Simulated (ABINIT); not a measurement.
Run report: BaAlGeH, rpa calculation (part 1 of 3)

BaAlGeH (P3m1, 4 atoms in the cell), computed with Kohn-Sham DFT of a periodic cell, LDA, HGH LDA, RPA, no spin polarisation (ABINIT 10.8.3).

The structure derives from an entry of the Crystallography Open Database.

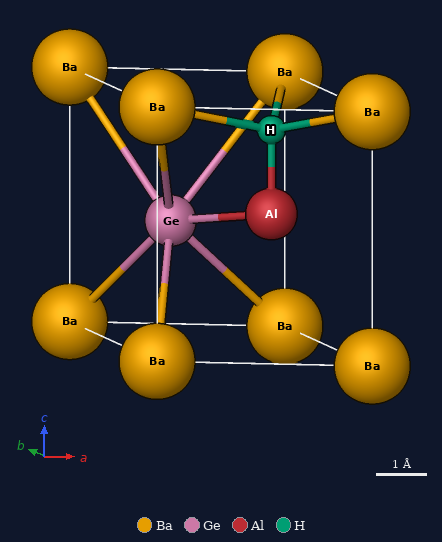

**Figure 1.** The structure as given in the input (ball-and-stick view of the cell of the calculation, seen slightly off an axis). An atom can appear more than once, as a periodic image.

### Input
```
ndtset 3

pp_dirpath "./"
pseudos "Ba.hgh, Ge.hgh, Al.hgh, H.hgh"

acell 3*1.0
rprim
     8.2105576553     0.0000000000     0.0000000000
    -4.1052788277     7.1105515088     0.0000000000
     0.0000000000     0.0000000000     9.8569248496
ntypat 4
znucl 56 32 13 1
natom 4
typat 1 2 3 4
xred
            0.0            0.0            0.0
            1/3            2/3   0.4551000000
            2/3            1/3   0.5395000000
            2/3            1/3   0.8703000000

ecut 1442.203471 eV

kptopt 1
ngkpt 4 4 3
nshiftk 1
shiftk 0.0 0.0 0.0
istwfk *1

ixc 7

occopt 1

nstep 80
diemac 6.0

iomode 3
prteig 0
prtebands 0

nband1 5
tolvrs1 1.0e-12
prtden1 1
prtwf1 0

iscf2 -2
getden2 1
nband2 278
nbdbuf2 24
tolwfr2 1.0e-12
nstep2 120
prtden2 0

optdriver3 3
getwfk3 2
nband3 254
ecuteps3 7.5
ecutwfn3 32.0
inclvkb3 2
gwcalctyp3 1
gwrpacorr3 1
nfreqim3 10
```

Machine: 1 thread of Arm Neoverse V1, 112 GiB of memory available, shared host.

Command:
```bash
abinit run.abi > log 2>&1
```

### The program's output
```
.Version 10.8.3 of ABINIT
 DATASET    1 : space group P3 m 1 (#156); Bravais hP (primitive hexag.)
================================================================================
 Values of the parameters that define the memory need for DATASET  1.
     intxc =       0    ionmov =       0      iscf =       7    lmnmax =       6
     lnmax =       6     mgfft =      72  mpssoang =       3    mqgrid =    3231
     natom =       4  nloc_mem =       1    nspden =       1   nspinor =       1
    nsppol =       1      nsym =       6    n1xccc =       0    ntypat =       4
    occopt =       1   xclevel =       1
       mpw =       10640          nfft =      209952          nkpt =           9
================================================================================
================================================================================

 DATASET    2 : space group P3 m 1 (#156); Bravais hP (primitive hexag.)
================================================================================
 Values of the parameters that define the memory need for DATASET  2.
     intxc =       0    ionmov =       0      iscf =      -2    lmnmax =       6
     lnmax =       6     mgfft =      72  mpssoang =       3    mqgrid =    3231
     natom =       4  nloc_mem =       1    nspden =       1   nspinor =       1
    nsppol =       1      nsym =       6    n1xccc =       0    ntypat =       4
    occopt =       1   xclevel =       1
       mpw =       10640          nfft =      209952          nkpt =           9
================================================================================
================================================================================

 DATASET    3 : space group P3 m 1 (#156); Bravais hP (primitive hexag.)
================================================================================
 Values of the parameters that define the memory need for DATASET  3.
     intxc =       0    ionmov =       0      iscf =       7    lmnmax =       6
     lnmax =       6     mgfft =      54  mpssoang =       3    mqgrid =    3001
     natom =       4  nloc_mem =       1    nspden =       1   nspinor =       1
    nsppol =       1      nsym =       6    n1xccc =       0    ntypat =       4
    occopt =       1   xclevel =       1
       mpw =        5005          nfft =      109350          nkpt =           9
================================================================================
================================================================================

--------------------------------------------------------------------------------
------------- Echo of variables that govern the present computation ------------
--------------------------------------------------------------------------------
 -outvars: echo values of preprocessed input variables --------
            acell      1.0000000000E+00  1.0000000000E+00  1.0000000000E+00 Bohr
              amu      1.37327000E+02  7.26100000E+01  2.69815390E+01
                       1.00794000E+00
           diemac      6.00000000E+00
             ecut1     5.30000000E+01 Hartree
             ecut2     5.30000000E+01 Hartree
             ecut3     3.20000000E+01 Hartree
          ecuteps1     0.00000000E+00 Hartree
          ecuteps2     0.00000000E+00 Hartree
          ecuteps3     7.50000000E+00 Hartree
          ecutwfn1     0.00000000E+00 Hartree
          ecutwfn2     0.00000000E+00 Hartree
          ecutwfn3     3.20000000E+01 Hartree
           getden1          0
           getden2          1
           getden3          0
           getwfk1          0
           getwfk2          0
           getwfk3          2
        gwcalctyp1          0
        gwcalctyp2          0
        gwcalctyp3          1
        gwrpacorr1          0
        gwrpacorr2          0
        gwrpacorr3          1
             iscf1          7
             iscf2         -2
             iscf3          7
              ixc           7
           jdtset        1    2    3
         kptrlatt        4    0    0      0    4    0      0    0    3
          kptrlen      2.95707745E+01
            natom           4
            nband1          5
            nband2        278
            nband3        254
           nbdbuf1          0
           nbdbuf2         24
           nbdbuf3          0
           ndtset           3
          nfreqim1         -1
          nfreqim2         -1
          nfreqim3         10
            ngfft1         54      54      72
            ngfft2         54      54      72
            ngfft3         45      45      54
             nkpt           9
           npweps1          0
           npweps2          0
           npweps3        541
            nstep1         80
            nstep2        120
            nstep3         80
             nsym           6
           ntypat           4
        optdriver1          0
        optdriver2          0
        optdriver3          3
           prtden1          1
           prtden2          0
           prtden3          1
        prtebands           0
           prteig           0
            prtwf1          0
            prtwf2          1
            prtwf3          1
            rprim      8.2105576553E+00  0.0000000000E+00  0.0000000000E+00
                      -4.1052788277E+00  7.1105515088E+00  0.0000000000E+00
                       0.0000000000E+00  0.0000000000E+00  9.8569248496E+00
          spgroup         156
           tolvrs1     1.00000000E-12
           tolvrs2     0.00000000E+00
           tolvrs3     0.00000000E+00
           tolwfr1     0.00000000E+00
           tolwfr2     1.00000000E-12
           tolwfr3     0.00000000E+00
            typat      1  2  3  4
           xangst      0.0000000000E+00  0.0000000000E+00  0.0000000000E+00
                      -1.7639328392E-11  2.5084945419E+00  2.3738289044E+00
                       2.1724199985E+00  1.2542472710E+00  2.8140643681E+00
                       2.1724199985E+00  1.2542472710E+00  4.5395370149E+00
            xcart      0.0000000000E+00  0.0000000000E+00  0.0000000000E+00
                      -3.3333499705E-11  4.7403676725E+00  4.4858864991E+00
                       4.1052788276E+00  2.3701838363E+00  5.3178109564E+00
                       4.1052788276E+00  2.3701838363E+00  8.5784816966E+00
             xred      0.0000000000E+00  0.0000000000E+00  0.0000000000E+00
                       3.3333333333E-01  6.6666666667E-01  4.5510000000E-01
                       6.6666666667E-01  3.3333333333E-01  5.3950000000E-01
                       6.6666666667E-01  3.3333333333E-01  8.7030000000E-01
            znucl       56.00000   32.00000   13.00000    1.00000

================================================================================

 chkinp: Checking input parameters for consistency, jdtset=   1.

 chkinp: Checking input parameters for consistency, jdtset=   2.

 chkinp: Checking input parameters for consistency, jdtset=   3.

================================================================================
== DATASET  1 ==================================================================

--- !DatasetInfo
iteration_state: {dtset: 1, }
dimensions: {natom: 4, nkpt: 9, mband: 5, nsppol: 1, nspinor: 1, nspden: 1, mpw: 10640, }
cutoff_energies: {ecut:  53.0, pawecutdg:  -1.0, }
electrons: {nelect:   1.00000000E+01, charge:   0.00000000E+00, occopt:   1.00000000E+00, tsmear:   1.00000000E-02, }
meta: {optdriver: 0, ionmov: 0, optcell: 0, iscf: 7, paral_kgb: 0, }
...

 Exchange-correlation functional for the present dataset will be:
  LDA: Perdew-Wang 92 LSD fit to Ceperley-Alder data - ixc=7
  J.P.Perdew and Y.Wang, PRB 45, 13244 (1992)

 Real(R)+Recip(G) space primitive vectors, cartesian coordinates (Bohr,Bohr^-1):
 R(1)=  8.2105577  0.0000000  0.0000000  G(1)=  0.1217944  0.0703180  0.0000000
 R(2)= -4.1052788  7.1105515  0.0000000  G(2)=  0.0000000  0.1406361  0.0000000
 R(3)=  0.0000000  0.0000000  9.8569248  G(3)=  0.0000000  0.0000000  0.1014515
 Unit cell volume ucvol=  5.7546298E+02 bohr^3
 Angles (23,13,12)=  9.00000000E+01  9.00000000E+01  1.20000000E+02 degrees

 getcut: wavevector=  0.0000  0.0000  0.0000  ngfft=  54  54  72
         ecut(hartree)=     53.000   => boxcut(ratio)=   2.00732

--- Pseudopotential description ------------------------------------------------
- pspini: atom type   1  psp file is ./Ba.hgh
  56.00000   2.00000     10605                znucl, zion, pspdat
    3    1    2    0      2001   0.00000      pspcod,pspxc,lmax,lloc,mmax,r2well

 pspatm : COMMENT -
  the projectors are not normalized,
  so that the KB energies are not consistent with
  definition in PRB44, 8503 (1991).
  However, this does not influence the results obtained hereafter.

- pspini: atom type   2  psp file is ./Ge.hgh
  32.00000   4.00000     10605                znucl, zion, pspdat
    3    1    2    0      2001   0.00000      pspcod,pspxc,lmax,lloc,mmax,r2well

 pspatm : COMMENT -
  the projectors are not normalized,
  so that the KB energies are not consistent with
  definition in PRB44, 8503 (1991).
  However, this does not influence the results obtained hereafter.

- pspini: atom type   3  psp file is ./Al.hgh
  13.00000   3.00000     10605                znucl, zion, pspdat
    3    1    1    0      2001   0.00000      pspcod,pspxc,lmax,lloc,mmax,r2well

 pspatm : COMMENT -
  the projectors are not normalized,
  so that the KB energies are not consistent with
  definition in PRB44, 8503 (1991).
  However, this does not influence the results obtained hereafter.

- pspini: atom type   4  psp file is ./H.hgh
   1.00000   1.00000     10605                znucl, zion, pspdat
    3    1    0    0      2001   0.00000      pspcod,pspxc,lmax,lloc,mmax,r2well

 pspatm : COMMENT -
  the projectors are not normalized,
  so that the KB energies are not consistent with
  definition in PRB44, 8503 (1991).
  However, this does not influence the results obtained hereafter.

   1.70533739E+02                                ecore*ucvol(ha*bohr**3)
--------------------------------------------------------------------------------

================================================================================

--- !BeginCycle
iteration_state: {dtset: 1, }
solver: {iscf: 7, nstep: 80, nline: 4, wfoptalg: 0, }
tolerances: {tolvrs: 1.00E-12, }
...

     iter   Etot(hartree)      deltaE(h)  residm     vres2
 ETOT  1  -7.3333366959134    -7.333E+00 3.013E-02 9.060E+01
 ETOT  2  -7.3979136374810    -6.458E-02 9.990E-05 1.603E+01
 ETOT  3  -7.3985586586094    -6.450E-04 2.390E-05 4.116E-01
 ETOT  4  -7.3985854891340    -2.683E-05 8.276E-07 1.094E-02
 ETOT  5  -7.3985865003749    -1.011E-06 8.268E-08 1.642E-03
 ETOT  6  -7.3985866256824    -1.253E-07 4.316E-09 1.140E-04
 ETOT  7  -7.3985866347611    -9.079E-09 8.540E-10 1.763E-06
 ETOT  8  -7.3985866350191    -2.580E-10 9.630E-11 2.927E-07
 ETOT  9  -7.3985866350571    -3.805E-11 8.171E-12 1.150E-08
 ETOT 10  -7.3985866350590    -1.862E-12 1.109E-12 3.536E-10
 ETOT 11  -7.3985866350595    -4.734E-13 1.114E-13 1.404E-10
 ETOT 12  -7.3985866350594     1.030E-13 1.194E-14 8.612E-13

 At SCF step   12       vres2   =  8.61E-13 < tolvrs=  1.00E-12 =>converged.

 Cartesian components of stress tensor (hartree/bohr^3)
  sigma(1 1)=  1.94602174E-04  sigma(3 2)=  0.00000000E+00
  sigma(2 2)=  1.94602174E-04  sigma(3 1)=  0.00000000E+00
  sigma(3 3)=  1.96459541E-04  sigma(2 1)=  4.98960642E-15
```

The ABINIT run behind this (4 atoms in its input) needed 47 min of wall time on one thread of Arm Neoverse V1. The machine was shared with other jobs, which can slow a run.
